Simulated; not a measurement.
# From HSE06 to G0W0: AlPO4 (I-4)

Aim: the quasiparticle gap of AlPO4 (I-4), starting from HSE06.

Main program and level: unnamed code; HSE06, then G0W0 on it, plane waves, PAW.

## Step 1: Set-up

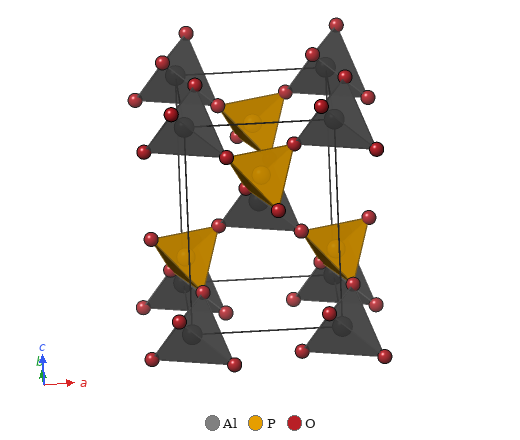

Start, viewed slightly off an axis; aluminium grey, phosphorus orange, oxygen red. This picture shows the conventional cell, with its axes. Some periodic images of atoms are drawn too.

The cell and positions are those that the Materials Project relaxed with its own functionals (PBE, PBE+U or r2SCAN), kept fixed.

The logs state that the PAW files were generated under PBE.

## Step 2: The starting point: HSE06

HSE06 mixes in a quarter of exact exchange at short range.

This step: DFT, HSE06, plane waves, PAW; PAW set soft_1.

input.yaml reads:

```yaml
crystal:
  lattice:
    - [-2.5103561541, 2.5103561541, 3.6890807833]
    - [2.5103561541, -2.5103561541, 3.6890807833]
    - [2.5103561541, 2.5103561541, -3.6890807833]
  atoms:
    - { symbol: Al, position: [0.0, 0.0, 0.0] }
    - { symbol: P, position: [0.75, 0.25, 0.5] }
    - { symbol: O, position: [0.96197863, 0.59811174, 0.82492434] }
    - { symbol: O, position: [0.86294571, 0.03802137, 0.63613311] }
    - { symbol: O, position: [0.7731874, 0.13705429, 0.17507566] }
    - { symbol: O, position: [0.40188826, 0.2268126, 0.36386689] }
kpoints:
  mp_grid: { grid: [4, 4, 4] }
  band_path:
    path:
      - [0.0, 0.0, 0.0]
      - [0.0, 0.0, 0.5]
      - [0.25, 0.25, 0.25]
      - [0.0, 0.5, 0.0]
      - [0.5, 0.5, -0.5]
      - [0.36576422, 0.63423578, -0.36576422]
      - [-0.36576422, 0.36576422, 0.36576422]
      - [-0.23152845, 0.23152845, 0.5]
    npoints: 1
hamiltonian:
  xc: hse06
  pseudopotentials: { kind: paw, paw: { folder: soft_1 } }
scf:
  occupations: { method: fixed }
  n_extra_bands: 6
output:
  eigenvalues: true
```

Started as:

```bash
dft run input.yaml --threads 2 --pin off --max-ram 73728MiB --backend cuda --events-out ev --progress --plain --runs-dir out --devices 1 --max-vram 13GiB
```

Numbers of over 12 decimals in the logs are rounded to 6 here.

Output:

```text
scf.n_extra_bands = 6 over 16 filled bands (N_el = 32.0): the run solves 22 bands
GPUs: using 1 of 1 available (devices: 1).
Engine: dft, x86_64-unknown-linux-gnu
Pseudopotentials: kind: paw
Pseudopotential: Al, paw, valence charge 3, recommended cutoff 420 eV (normal), soft_1/Al.paw
Pseudopotential: P, paw, valence charge 5, recommended cutoff 420 eV (normal), soft_1/P.paw
Pseudopotential: O, paw, valence charge 6, recommended cutoff 420 eV (normal), soft_1/O.paw
Functional definition: HSE06
  parameter a = 0.25
  parameter omega = 0.11/bohr
  exchange = pbe_x - a*pbe_x_sr(omega) + a*exact_x_sr(omega)
  correlation = pbe_c
davidson cushion auto → on  (no smearing: the cushion is to keep the highest requested band from converging to the state above it; pin scf.eigensolver.cushion to override)
device memory: the entry about to start is reckoned to put 0.8 GiB on a device that reports 45.4 GiB free (of which the cap on the GPU budget leaves the run 13.0 GiB)
GPU FFT provider: cuFFT
GPU libraries: cuBLAS 13.8.2, cuFFT 12.4.0, cuSOLVER 12.3.4
Crystal: 6 atoms, lattice volume = 92.993 Å³
Basis set: ecut = 420 eV, 1849 PW (Γ)
Bands: 22, of which v1, the nominal top of the filled ones, is band 16 counted from 1 (15 counted from 0)
Symmetry: 4 space group operations
Space group: I-4 (ITA 82), of the structure as read, at distance tolerance 4.5e-5 Å
k-points: 14 of 64 (time reversal used)
Non-local potential: Al, projectors of the file, l = 0: 2, l = 1: 2, l = 2: 1
Non-local potential: P, projectors of the file, l = 0: 2, l = 1: 2, l = 2: 1
Non-local potential: O, projectors of the file, l = 0: 2, l = 1: 2, l = 2: 1
PAW form: soft (Blöchl's): semilocal exchange-correlation on the pseudo side does not see the compensation charge
PAW frozen core: Al, regenerated for the run's functional, and the local potential with it (the file was generated under x = pbe(κ = 0.804, μ = 0.219515), c = pbe(β = 0.066725))
PAW frozen core: P, regenerated for the run's functional, and the local potential with it (the file was generated under x = pbe(κ = 0.804, μ = 0.219515), c = pbe(β = 0.066725))
PAW frozen core: O, regenerated for the run's functional, and the local potential with it (the file was generated under x = pbe(κ = 0.804, μ = 0.219515), c = pbe(β = 0.066725))
PAW one-centre angular grid: Al, 110 points (default); XC on 64 Gauss nodes
PAW one-centre angular grid: P, 110 points (default); XC on 64 Gauss nodes
PAW one-centre angular grid: O, 110 points (default); XC on 96 Gauss nodes
Initial density: superposition of atomic densities (chi_scale 0.1, normalization cell, long waves kept (reshape's long-wave potential 0.00 eV rms))
Initial wavefunctions: pseudopotential atomic-orbital guess
GPU buffer pool allocated for 46656 grid points (all kernels)
GPU transforms: local potential and band sums: pruned to the plane-wave sphere, on 36×36×36
Functional: x = pbe(κ = 0.804, μ = 0.219515), c = pbe(β = 0.066725), warm-up for x = pbe(κ = 0.804, μ = 0.219515) + 0.25 (exact − pbe) at short range (hse, ω = 0.207870 Å⁻¹), c = pbe(β = 0.066725); HSE06 as pw.x's `hse` composes it (authors' and Libxc's form: `xc: wpbeh`)
SCF iter   1: F=—  HF=-3572.249409 eV  |F-HF|=—  |Δ(HF+E_count)|=         —  Δρ=1.25e-1  dr2=1.27e1  ethr=1.00e-1  ⟨swp⟩=5.4  Hψ=1132  notcnv=0
preconditioner: auto → none  [insulator: Δε(μ)=7.517 eV  Ē_g=18.082 eV  n_scr=14 (ndim 8)  ℏωp=21.8 eV  f_vac=0.165]
SCF iter   2: F=—  HF=-3569.228807 eV  |F-HF|=—  |Δ(HF+E_count)|=    3.02e0  Δρ=6.38e-2  dr2=1.67e0  ethr=3.97e-2  ⟨swp⟩=3.2  Hψ=917  notcnv=0  defer=1
iter 3 solved again at ethr=4.67e-4 eV; its pass at ethr=5.22e-3 eV (dr2=1.49e-1 eV) is discarded
SCF iter   3: F=—  HF=-3568.802818 eV  |F-HF|=—  |Δ(HF+E_count)|=   4.26e-1  Δρ=1.99e-2  dr2=1.50e-1  ethr=4.67e-4  ⟨swp⟩=3.1  Hψ=1557  notcnv=0  defer=1
SCF iter   4: F=-3568.811273 eV  HF=-3568.813129 eV  |F-HF|=1.86e-3  |Δ(HF+E_count)|=   1.03e-2  Δρ=2.14e-3  dr2=2.68e-3  ethr=4.67e-4  ⟨swp⟩=3.1  Hψ=767  notcnv=0
SCF 1 stopped early in 4 iterations: F = -3568.811273 eV  dr2 = 2.68e-3
  greatest PAW one-centre occupation: 0.863 electrons in one spin orbital (limit 2), on the O atom at site 4 (counted from 0), in its partial waves of l = 0
device memory: the entry about to start is reckoned to put 1.4 GiB on a device that reports 45.4 GiB free (of which the cap on the GPU budget leaves the run 13.0 GiB)
GPU FFT provider: cuFFT
GPU libraries: cuBLAS 13.8.2, cuFFT 12.4.0, cuSOLVER 12.3.4
Initial density: handed on by an earlier stage of this run
Initial wavefunctions: those handed on with the density
GPU buffer pool allocated for 46656 grid points (all kernels)
GPU transforms: local potential and band sums: pruned to the plane-wave sphere, on 36×36×36
Functional: x = pbe(κ = 0.804, μ = 0.219515) + 0.25 (exact − pbe) at short range (hse, ω = 0.207870 Å⁻¹), c = pbe(β = 0.066725); HSE06 as pw.x's `hse` composes it (authors' and Libxc's form: `xc: wpbeh`)
Exchange kernel: α = 0.2500, screened, ω = 0.2079 Å⁻¹, Wigner–Seitz truncation, v(0) = 1044.5117 eV·Å³, q-mesh 4×4×4, nearest image of the exchange supercell L = 20.08 Å, pair-density grid 20×20×20, without the augmentation charges, whose exchange is taken in its separable form by FFT convolution over the k-point mesh (sized by the pseudopotential files, 30×30×27 at the most), smooth part of the exact exchange by density-matrix convolution in up to 1.92 GiB of GPU memory as planned if the GPU has room (build and FFT work areas not counted)
Frozen-core exchange: fock
SCF iter   1: F=—  HF=-3569.439742 eV  |F-HF|=—  |Δ(HF+E_count)|=         —  Δρ=6.77e-3  dr2=4.29e-2  ethr=8.37e-5  ⟨swp⟩=6.4  Hψ=1382  notcnv=0
preconditioner: auto → none  [insulator: Δε(μ)=7.647 eV  Ē_g=19.216 eV  n_scr=14 (ndim 8)  ℏωp=21.8 eV  f_vac=0.269]
SCF iter   2: F=—  HF=-3569.424959 eV  |F-HF|=—  |Δ(HF+E_count)|=   1.48e-2  Δρ=1.83e-3  dr2=3.10e-3  ethr=8.37e-5  ⟨swp⟩=3.0  Hψ=787  notcnv=0
SCF iter   3: F=—  HF=-3569.434336 eV  |F-HF|=—  |Δ(HF+E_count)|=   9.38e-3  Δρ=7.04e-4  dr2=3.24e-4  ethr=6.86e-6  ⟨swp⟩=4.6  Hψ=1068  notcnv=0
SCF iter   4: F=—  HF=-3569.434226 eV  |F-HF|=—  |Δ(HF+E_count)|=   1.10e-4  Δρ=7.88e-5  dr2=1.21e-5  ethr=9.21e-7  ⟨swp⟩=3.1  Hψ=852  notcnv=0
SCF iter   5: F=-3569.434327 eV  HF=-3569.434328 eV  |F-HF|=1.58e-6  |Δ(HF+E_count)|=   1.02e-4  Δρ=6.92e-5  dr2=2.81e-6  ethr=1.44e-8  ⟨swp⟩=6.7  Hψ=1357  notcnv=0  defer=11
SCF 2 stopped early in 5 iterations: F = -3569.434327 eV  dr2 = 2.81e-6
  greatest PAW one-centre occupation: 0.866 electrons in one spin orbital (limit 2), on the O atom at site 5 (counted from 0), in its partial waves of l = 0
hybrid outer 1: dexx = +1.170e-2 eV, tail = 2.78e-5 eV
GPU FFT provider: cuFFT
GPU libraries: cuBLAS 13.8.2, cuFFT 12.4.0, cuSOLVER 12.3.4
GPU buffer pool allocated for 46656 grid points (all kernels)
GPU transforms: local potential and band sums: pruned to the plane-wave sphere, on 36×36×36
Exchange kernel: α = 0.2500, screened, ω = 0.2079 Å⁻¹, Wigner–Seitz truncation, v(0) = 1044.5117 eV·Å³, q-mesh 4×4×4, nearest image of the exchange supercell L = 20.08 Å, pair-density grid 20×20×20, without the augmentation charges, whose exchange is taken in its separable form by FFT convolution over the k-point mesh (sized by the pseudopotential files, 30×30×27 at the most), smooth part of the exact exchange by density-matrix convolution in up to 1.92 GiB of GPU memory as planned if the GPU has room (build and FFT work areas not counted)
Frozen-core exchange: fock
SCF iter   1: F=—  HF=-3569.434479 eV  |F-HF|=—  |Δ(HF+E_count)|=         —  Δρ=4.45e-5  dr2=8.19e-7  ethr=4.35e-7  ⟨swp⟩=4.3  Hψ=756  notcnv=0
preconditioner: auto → none  [insulator: Δε(μ)=7.625 eV  Ē_g=19.188 eV  n_scr=14 (ndim 8)  ℏωp=21.8 eV  f_vac=0.277]
SCF iter   2: F=—  HF=-3569.434479 eV  |F-HF|=—  |Δ(HF+E_count)|=   6.58e-7  Δρ=2.09e-5  dr2=2.06e-7  ethr=2.05e-9  ⟨swp⟩=4.9  Hψ=1245  notcnv=0
SCF iter   3: F=-3569.434479 eV  HF=-3569.434479 eV  |F-HF|=1.70e-8  |Δ(HF+E_count)|=   1.55e-8  Δρ=7.37e-6  dr2=3.69e-8  ethr=5.83e-10  ⟨swp⟩=3.1  Hψ=977  notcnv=0
SCF 3 converged in 3 iterations: F = -3569.434479 eV  dr2 = 3.69e-8
hybrid outer 2: dexx = +2.113e-7 eV, tail = 8.76e-8 eV, Δε = 1.67e-3 eV (about 1.20e-4 eV left of the loop's levels)
device memory: the entry about to start is reckoned to put 0.5 GiB on a device that reports 45.4 GiB free (of which the cap on the GPU budget leaves the run 13.0 GiB)
NSCF: frozen V_eff on 8 k-points
hybrid SCF converged: 2 outer / 8 inner (+4 warm-up), last move |dexx| = 2.11e-7 eV, tail = 8.76e-8 eV
Stability not checked: this state was not tested for a lower state beside it, because the functional holds exact exchange (a hybrid, or Hartree-Fock), whose exchange loop this test does not read (fock_operator; see scf.lower_state_search)
Free energy (F): -3569.434480 eV
Frozen-core exchange: fock
Harris-Foulkes:  -3569.434480 eV  (|F-HF|=1.70e-8)
Internal energy: -3569.434480 eV  (E = F + TS)
E sigma→0 (E₀):  -3569.434480 eV
Fermi energy:    -0.858630 eV
--- Per-component energies (eV) ---
  E_band       = -262.790369
  E_kinetic    = 795.407323
  E_local      = -2464.584736  (includes V_loc(G=0)·N_el)
  E_nonlocal   = 244.017623
  E_hartree    = 937.218764
  E_xc         = -322.642038
  E_vxc        = -367.925756  (∫ρ·V_xc dr)
  E_exx        = -92.577100  (= α·E_x^exact, valence–valence)
  E_paw        = -1669.368265  (= ΣΔE_a)
  E_vpaw       = -158.995835  (= ΣTr[D̂ρ^β])
  E_aug_tail   = 0.003139  (compensation charges beyond the density's cutoff)
  E_ewald      = -996.682051
  E_core_change = -0.227139  (= ΣΔE_core)
  E_smearing   = -0.000000  (= −TS)
  E_closure    = 0.000000  (closes the sum)
  Σ components = -3569.434480   (vs F -3569.434480, Δ=9.09e-13)
--- Band table (eV; the first three rows and the last of 14) ---
  k-point 0: bands = [... 12 lower, -2.5992, -1.4632, -0.8586, -0.8586, 6.7668, 9.9975, 11.7191, 11.7191, ... 2 higher]
  k-point 1: bands = [... 12 lower, -2.6939, -1.4023, -1.0297, -0.9816, 7.9229, 10.5565, 10.8445, 11.3601, ... 2 higher]
  k-point 2: bands = [... 12 lower, -2.5211, -1.4330, -1.1647, -1.1545, 9.6447, 10.3244, 11.2428, 11.3327, ... 2 higher]
  k-point 13: bands = [... 12 lower, -3.0600, -1.7760, -1.1365, -1.1365, 9.5210, 10.0785, 11.3524, 11.3524, ... 2 higher]
```

Wall time 17 s (1 × NVIDIA H100 80GB HBM3 (shared by 6 runs) with 2 threads of AMD EPYC 7R13 (Zen 3), shared host); peak memory 1.2 GiB.

In the SCF lines HF is the Harris–Foulkes energy and dr2 the Hartree energy of the density residual, in eV; the loop may stop once dr2 is under the threshold and the program's other checks hold. Hψ counts applications of the Hamiltonian.

This step gave:

```
gap                     : 7.625 eV
valence top at          : Γ
conduction bottom at    : Γ
least direct gap        : 7.625 eV
exact-exchange fraction : 0.25
```

Over mesh and listed points the gap is 7.625 eV, direct, at k = Γ.

[end of part 1 of 2]

[Paths, hosts, dates, memory and timing lines, banners, echoed tables and standing remarks are left out of the program output.]

[Logs are printed without paths, hosts, clocks, repeated set-up lines and the standing remarks that a program may print on its own settings, such as how far it seeks lower states.]

[Runs of the session that timed out or met a known fault of the program may be left out.]

[Cells called generated may have been cut or substituted from an entry of the Crystallography Open Database or the Materials Project.]

[Hosts, paths, dates, database ids (printed as entryN), source tags and the programs' standing remarks are cut or masked in the printed files.]

[Where an RPA ε∞ is given, it is that of the G0W0 mesh and is not shown converged in it. Names of k-points follow the symmetry that the program found, which can be lower than the space group named. Band edges on a path are those of the sampled points; other points can move an edge, and change direct to indirect where valleys lie close.]

[Hybrid gaps are those of their k-mesh and are not shown converged in it.]
